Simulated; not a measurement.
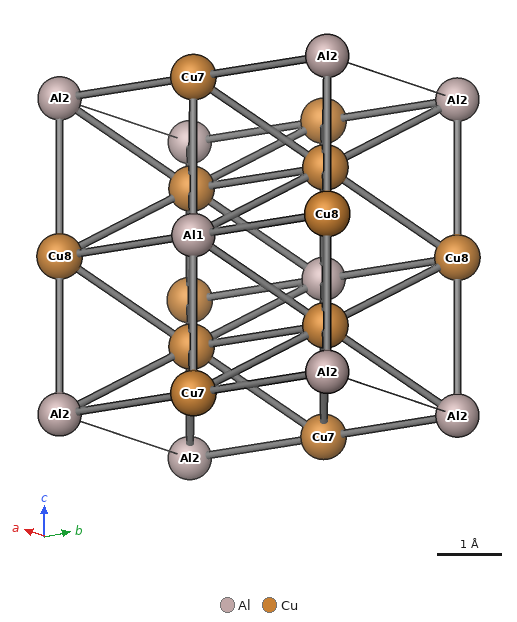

Fig. 1: The structure as given in the input (ball-and-stick view of the cell of the calculation, seen at an oblique angle; atoms are numbered from 1 in the order of the input). An atom can appear more than once, as a periodic image.

# Single-point calculation, with input and output: AlCu3

AlCu3 (8 atoms in the cell), computed with DFT r2SCAN, scalar-relativistic, plane waves, PAW, no spin polarisation.

The structure derives from a Materials Project entry. It belongs to a series of runs on one base structure; here: the relaxed cell repeated 2 times. Figures and captions count atoms from 1; the log counts them from 0 in places.

The program's output
```
Engine: dft, x86_64-unknown-linux-gnu
Pseudopotentials: kind: paw
Pseudopotential: Al, paw, valence charge 3, recommended cutoff 500 eV (meta_gga), Al.paw
Pseudopotential: Cu, paw, valence charge 19, recommended cutoff 500 eV (meta_gga), Cu.paw
Functional definition: r2SCAN
  parameter k0 = 0.174
  parameter k1 = 0.065
  parameter a1 = 4.9479
  exchange = r2scan_x(k0 = k0, k1 = k1, a1 = a1)
  correlation = r2scan_c
Crystal: 8 atoms, lattice volume = 96.602 Å³
Basis set: ecut = 500 eV, 2465 PW (Γ), exchange–correlation on 108×160×160 points (64 copies of the dense FFT grid, shifted against one another)
Bands: 72, of which v1, the nominal top of the filled ones, is band 60 counted from 1 (59 counted from 0)
Symmetry: 32 space group operations
Space group: Pm-3m (ITA 221), of the structure as read, at distance tolerance 4.6e-5 Å
k-points: 90 of 640
Non-local potential: Al, projectors of the file, l = 0: 2, l = 1: 2, l = 2: 1
Non-local potential: Cu, projectors of the file, l = 0: 3, l = 1: 2, l = 2: 3, l = 3: 1
PAW form: soft (Blöchl's): semilocal exchange-correlation on the pseudo side does not see the compensation charge
PAW frozen core: Al, regenerated for the run's functional (the file was generated under x = pbe(κ = 0.804, μ = 0.2195149727645171), c = pbe(β = 0.06672455060314922))
PAW frozen core: Cu, regenerated for the run's functional (the file was generated under x = pbe(κ = 0.804, μ = 0.2195149727645171), c = pbe(β = 0.06672455060314922))
PAW one-centre angular grid: Al, 302 points (default); XC on 160 Gauss nodes
PAW one-centre angular grid: Cu, 590 points (default); XC on 160 Gauss nodes
Initial density: superposition of atomic densities (neutral atoms: chi_scale 0, normalization atom), corrected by the library's trained network
Initial wavefunctions: pseudopotential atomic-orbital guess
Functional: x = r2scan, c = r2scan; τ floored in thin density (d = 2e-4 eV/Å³)
SCF iter   1: F=—  HF=-40869.905724 eV  |F-HF|=—  |Δ(HF+E_count)|=         —  Δρ=3.87e-2  dr2=8.78e-1  dr2_τ=1.58e-2  ethr=1.77e-3  ⟨swp⟩=5.4  Hψ=23342  notcnv=0  defer=35
preconditioner: auto → Kerker (q_TF=auto, 2.829 Å⁻¹)  [metal: Δε(μ)=0.003 eV  Ē_g=9.492 eV  σ=0.150 eV  W_gap=0.01  n_scr=38 (ndim 8)  ℏωp=32.1 eV  f_vac=0.000  D(μ)=2.21/eV (n_scr^D=10)]
SCF iter   2: F=—  HF=-40869.861315 eV  |F-HF|=—  |Δ(HF+E_count)|=   4.44e-2  Δρ=1.57e-2  dr2=9.95e-2  dr2_τ=7.60e-3  ethr=7.32e-4  ⟨swp⟩=2.0  Hψ=11066  notcnv=0  defer=440
SCF iter   3: F=—  HF=-40869.790736 eV  |F-HF|=—  |Δ(HF+E_count)|=   7.06e-2  Δρ=8.02e-3  dr2=5.31e-2  dr2_τ=2.39e-4  ethr=8.29e-5  ⟨swp⟩=2.0  Hψ=11647  notcnv=0  defer=440
SCF iter   4: F=—  HF=-40869.776979 eV  |F-HF|=—  |Δ(HF+E_count)|=   1.38e-2  Δρ=1.30e-3  dr2=2.08e-3  dr2_τ=3.94e-5  ethr=4.43e-5  ⟨swp⟩=1.1  Hψ=7457  notcnv=0  defer=440
SCF iter   5: F=—  HF=-40869.778319 eV  |F-HF|=—  |Δ(HF+E_count)|=   1.34e-3  Δρ=1.83e-3  dr2=2.28e-3  dr2_τ=1.34e-5  ethr=1.73e-6  ⟨swp⟩=2.0  Hψ=11488  notcnv=0  defer=440
SCF iter   6: F=—  HF=-40869.777920 eV  |F-HF|=—  |Δ(HF+E_count)|=   3.99e-4  Δρ=4.03e-4  dr2=2.34e-4  dr2_τ=2.10e-6  ethr=1.73e-6  ⟨swp⟩=2.0  Hψ=8677  notcnv=0  defer=440
SCF iter   7: F=—  HF=-40869.777875 eV  |F-HF|=—  |Δ(HF+E_count)|=   4.44e-5  Δρ=2.44e-4  dr2=4.66e-5  dr2_τ=1.86e-7  ethr=1.95e-7  ⟨swp⟩=2.0  Hψ=8724  notcnv=0  defer=440
SCF iter   8: F=—  HF=-40869.777851 eV  |F-HF|=—  |Δ(HF+E_count)|=   2.47e-5  Δρ=3.55e-5  dr2=8.04e-7  dr2_τ=1.05e-8  ethr=3.89e-8  ⟨swp⟩=2.0  Hψ=8916  notcnv=0  defer=440
SCF iter   9: F=-40869.777851 eV  HF=-40869.777851 eV  |F-HF|=6.21e-9  |Δ(HF+E_count)|=   1.50e-7  Δρ=7.69e-6  dr2=6.42e-8  dr2_τ=3.58e-10  ethr=8.33e-11  ⟨swp⟩=9.9  Hψ=44161  notcnv=0
SCF 1 converged in 9 iterations: F = -40869.777851 eV  dr2 = 6.42e-8
  greatest PAW one-centre occupation: 1.000 electrons in one spin orbital (limit 2), on the Cu atom at site 7 (counted from 0), in its partial waves of l = 0
SCF converged after 9 iterations
Free energy (F): -40869.777851 eV
Harris-Foulkes:  -40869.777851 eV  (|F-HF|=6.21e-9)
Internal energy: -40869.752179 eV  (E = F + TS)
E sigma→0 (E₀):  -40869.765015 eV
Entropy (-TS):   -0.025671 eV (-3.209 meV/atom)
Fermi energy:    15.234035 eV
--- Per-component energies (eV) ---
  E_band       = -2473.882300
  E_kinetic    = 1848.434573
  E_local      = -27960.657429  (includes V_loc(G=0)·N_el)
  E_nonlocal   = 2380.688456
  E_hartree    = 12477.769793
  E_xc         = -580.429295
  E_vxc        = -818.136709  (∫ρ·V_xc dr)
  E_paw        = -11006.308894  (= ΣΔE_a)
  E_vpaw       = -2937.544320  (= ΣTr[D̂ρ^β])
  E_aug_tail   = 0.000853  (compensation charges beyond the density's cutoff)
  E_vtau       = 57.760233  (kinetic-family band-sum trace: ∫τ·v_τ [+ j·A + Jᵃ·Aᵃ] dr)
  E_ewald      = -18027.323372
  E_core_change = -1.926864  (= ΣΔE_core)
  E_smearing   = -0.025671  (= −TS)
  E_closure    = 0.000000  (closes the sum)
  Σ components = -40869.777851   (vs F -40869.777851, Δ=0.00e0)
--- Forces (eV/Å), atoms counted from 1 ---
  atom   1  Al     0.00000000     0.00000000    -0.00000000
  atom   2  Al     0.00000000     0.00000000    -0.00000000
  atom   3  Cu     0.00000000     0.00000000     0.00000000
  atom   4  Cu     0.00000000     0.00000000     0.00000000
  atom   5  Cu     0.00000000     0.00000000    -0.00000000
  atom   6  Cu     0.00000000     0.00000000    -0.00000000
  atom   7  Cu     0.00000000    -0.00000000    -0.00000000
  atom   8  Cu    -0.00000000     0.00000000    -0.00000000
  max |Σ_I F_I| component: 3.03e-28 eV/Å
--- Stress (GPa, compression-positive) ---
        0.356525      -0.000000      -0.000000
       -0.000000      -0.147844      -0.000000
       -0.000000      -0.000000      -0.147844
  P = ⅓ Tr σ = 0.0203 GPa (0.203 kbar)
--- Band table (eV; the first three rows and the last of 90) ---
  k-point 0: bands = ["-101.7910", "-101.7845", "-101.7845", "-101.7804", "-101.7759", "-101.7736", "-57.6658", "-57.6497", "-57.6476", "-57.6476", "-57.6360", "-57.6360", "-57.6312", "-57.6289", "-57.6289", "-57.6268", "-57.6268", "-57.6077", "-57.5568", "-57.5183", "-57.5179", "-57.5179", "-57.5094", "-57.4996", "4.0345", "8.5638", "9.0521", "9.0521", "9.6548", "10.2270", "10.2292", "10.5301", "10.5456", "10.5466", "10.5466", "10.6470", "11.0681", "11.1612", "11.1612", "11.6397", "11.6397", "11.9723", "11.9988", "11.9988", "12.0037", "12.0435", "12.0435", "12.2608", "12.2880", "12.4151", "12.6070", "12.6122", "12.8227", "12.8481", "13.1216", "13.1243", "13.1243", "13.9728", "13.9728", "14.8949", "14.8949", "14.8952", "19.7791", "19.7794", "20.7380", "21.8967", "21.9202", "21.9202", "22.7080", "24.5374", "24.8159", "24.9674"]
  k-point 1: bands = ["-101.7908", "-101.7848", "-101.7844", "-101.7806", "-101.7757", "-101.7737", "-57.6647", "-57.6492", "-57.6478", "-57.6462", "-57.6366", "-57.6358", "-57.6314", "-57.6292", "-57.6291", "-57.6273", "-57.6266", "-57.6088", "-57.5554", "-57.5195", "-57.5179", "-57.5174", "-57.5097", "-57.5004", "4.1297", "8.0460", "9.1171", "9.2471", "9.6815", "10.2089", "10.2538", "10.5488", "10.5577", "10.5759", "10.6210", "10.6541", "11.0546", "11.1136", "11.1735", "11.5635", "11.7067", "11.9397", "11.9738", "12.0031", "12.0092", "12.0208", "12.0771", "12.2797", "12.3112", "12.4716", "12.5806", "12.6041", "12.8187", "12.8204", "12.9773", "13.0084", "13.1082", "13.9860", "14.3969", "14.7031", "14.7754", "15.1355", "19.9004", "20.1895", "20.8284", "21.0362", "22.0307", "22.4274", "22.6241", "24.3753", "25.0127", "25.0742"]
  k-point 2: bands = ["-101.7902", "-101.7857", "-101.7839", "-101.7810", "-101.7754", "-101.7738", "-57.6617", "-57.6486", "-57.6478", "-57.6426", "-57.6381", "-57.6353", "-57.6319", "-57.6298", "-57.6298", "-57.6285", "-57.6257", "-57.6118", "-57.5513", "-57.5239", "-57.5169", "-57.5158", "-57.5106", "-57.5029", "4.4131", "7.1741", "9.2992", "9.4649", "9.7502", "10.1435", "10.3276", "10.5569", "10.5886", "10.6574", "10.6620", "10.6723", "11.0039", "11.0663", "11.2271", "11.3878", "11.7779", "11.8695", "11.8961", "11.9565", "12.0389", "12.0778", "12.1799", "12.2476", "12.3846", "12.4862", "12.5802", "12.5861", "12.6009", "12.7658", "12.7761", "12.9214", "13.0603", "14.0266", "14.2763", "14.5491", "15.5098", "15.7270", "19.6491", "20.0812", "21.2494", "21.8423", "21.9462", "22.3580", "23.0435", "23.3661", "24.3270", "25.1479"]
  k-point 89: bands = ["-101.7845", "-101.7845", "-101.7845", "-101.7845", "-101.7759", "-101.7759", "-57.6620", "-57.6620", "-57.6368", "-57.6368", "-57.6365", "-57.6365", "-57.6362", "-57.6362", "-57.6284", "-57.6284", "-57.6035", "-57.6035", "-57.5525", "-57.5525", "-57.5277", "-57.5277", "-57.4945", "-57.4945", "8.5627", "8.5627", "9.0531", "9.0531", "9.0531", "9.0531", "10.5277", "10.5277", "10.6498", "10.6498", "11.0713", "11.0713", "11.1632", "11.1632", "11.1645", "11.1645", "11.6331", "11.6331", "11.6336", "11.6336", "11.9668", "11.9668", "12.0442", "12.0442", "12.0512", "12.0512", "12.2545", "12.2545", "12.2916", "12.2916", "12.4193", "12.4193", "12.8172", "12.8172", "13.9742", "13.9742", "13.9752", "13.9752", "21.8976", "21.8976", "21.9193", "21.9193", "21.9204", "21.9204", "22.7077", "22.7077", "24.5366", "24.5366"]
```

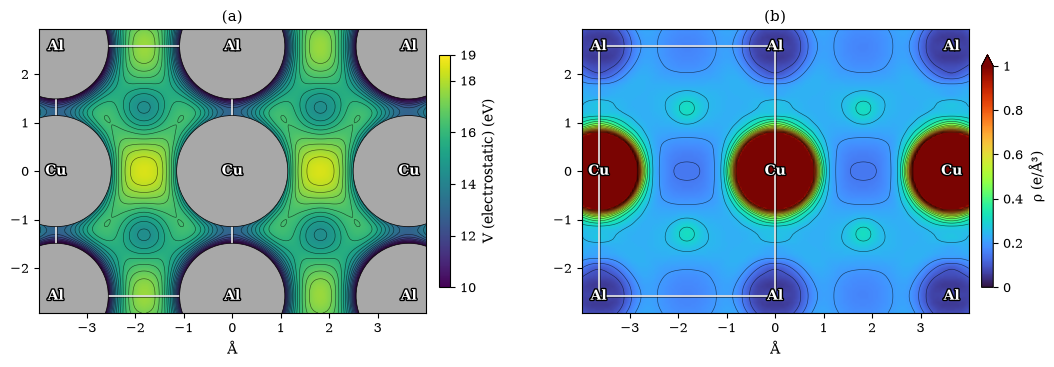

Fig. 2: (a) electrostatic potential energy of an electron; (b) valence charge density (pseudo) on the (010) plane of the calculation cell. Grey discs, where drawn, cover atomic cores. Al–Cu (2.58 Å): ρ at the midpoint is about 0.26 e/Å³. Away from the nuclei the density in this plane falls to 0.15 e/Å³ at its lowest. Outside the cores the potential energy rises away from the atoms and is highest about 1.8 Å from the nearest atoms; outside the discs it spans about 8 eV, and its zero is arbitrary. In a PAW calculation such maps are meaningful between the atoms, not at the nuclei.

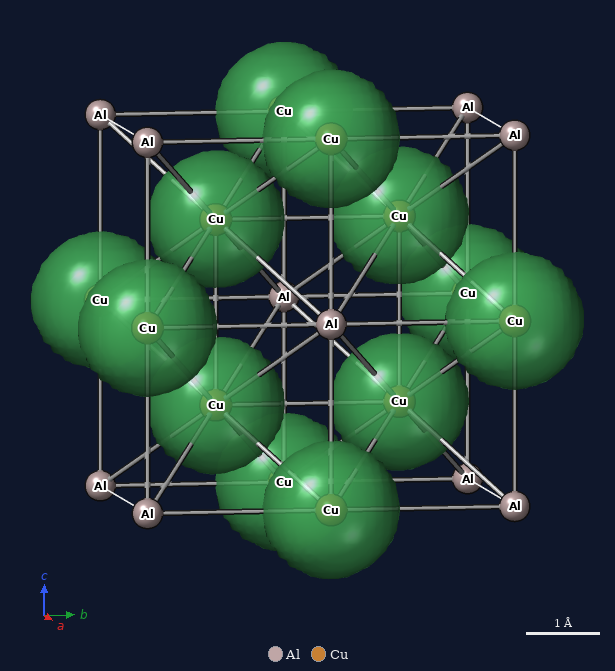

Fig. 3: Isosurface of the valence electron density at 0.5 e/Å³ (green), seen slightly off an axis. Sticks mark near contacts. The outline is the calculation cell. At this value the density breaks into separate islands; it holds about 85 % of the electrons treated as valence (semicore included). It is pinched off along the Cu–Cu (2.58 Å) and Al–Cu (2.58 Å) contacts. On the grid the lowest density along these lines, outside the cores, is 0.27 e/Å³ (Cu–Cu, 2.58 Å) and 0.23 e/Å³ (Al–Cu, 2.58 Å).

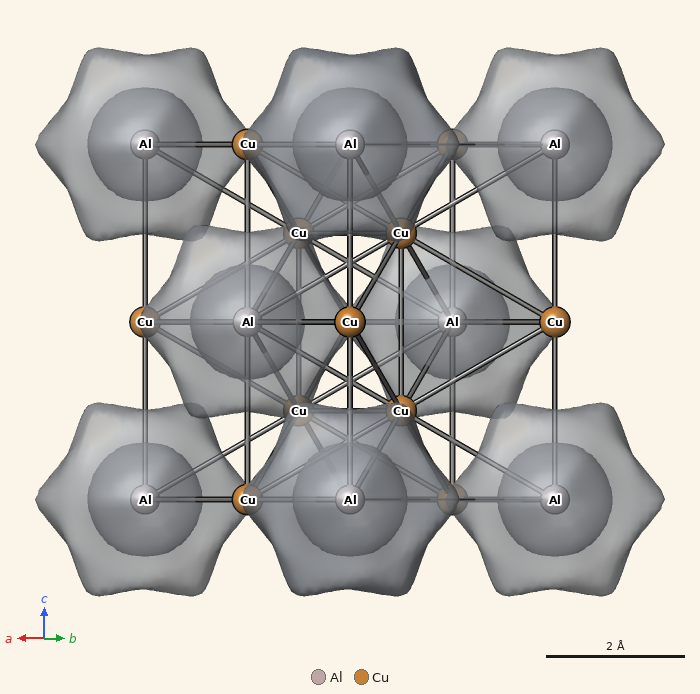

Fig. 4: Isosurface of the ELF at 0.4 (grey), seen along [110]. Only the valence region is drawn (cores and ρ < 0.01 e/Å³ removed). Sticks mark near contacts. The outline is the calculation cell. Along the contacts the grid gives the following. Cu–Cu (2.58 Å): the ELF is about 0.25 at the midpoint; no localised pair between them. Al–Cu (2.58 Å): the ELF is about 0.40 at the midpoint, which marks metallic bonding.

This output came from the following input.

The input
```yaml
crystal:
  lattice:
    - [-3.6418163307, 0.0, 0.0]
    - [0.0, 3.6418163307, 3.6418163307]
    - [0.0, 3.6418163307, -3.6418163307]
  atoms:
    - { symbol: Al, position: [1.0, 0.5, 0.5] }
    - { symbol: Al, position: [1.0, 0.0, 0.0] }
    - { symbol: Cu, position: [0.5, 0.25, 0.25] }
    - { symbol: Cu, position: [0.5, 0.75, 0.75] }
    - { symbol: Cu, position: [0.5, 0.25, 0.75] }
    - { symbol: Cu, position: [0.5, 0.75, 0.25] }
    - { symbol: Cu, position: [0.0, 0.5, 0.0] }
    - { symbol: Cu, position: [0.0, 0.0, 0.5] }
basis:
  ecutwfc: 500
kpoints:
  mp_grid: { grid: [10, 8, 8] }
hamiltonian:
  xc: r2scan
scf:
  occupations: { method: gaussian, width: 0.15 }
output:
  forces: true
  stress: true
  eigenvalues: true
  write_density: true
  write_potential: true
  elf: true
  volumetric_format: npy
```

Launch command:
```bash
dft run input.yaml --threads 2 --pin off --max-ram 5120MiB --backend cpu --events-out ev --progress --plain --runs-dir out
```

Summary

```tsv
quantity	value
outcome	converged
space group (tolerance 0.01 Å)	Pm-3m (221)
electrons treated	120
free energy	−40869.7779 eV
Fermi energy	15.234 eV
gap on the k-point mesh	none (metallic)
pressure	0.02 GPa
largest force (length of the vector)	under 0.001 eV/Å
hardware	2 threads of Intel Xeon @ 2.50GHz (Skylake/Cascade Lake), 32 GiB of memory available, shared host
wall time	43 s (CPU time 86 s)
peak memory	0.97 GiB
```
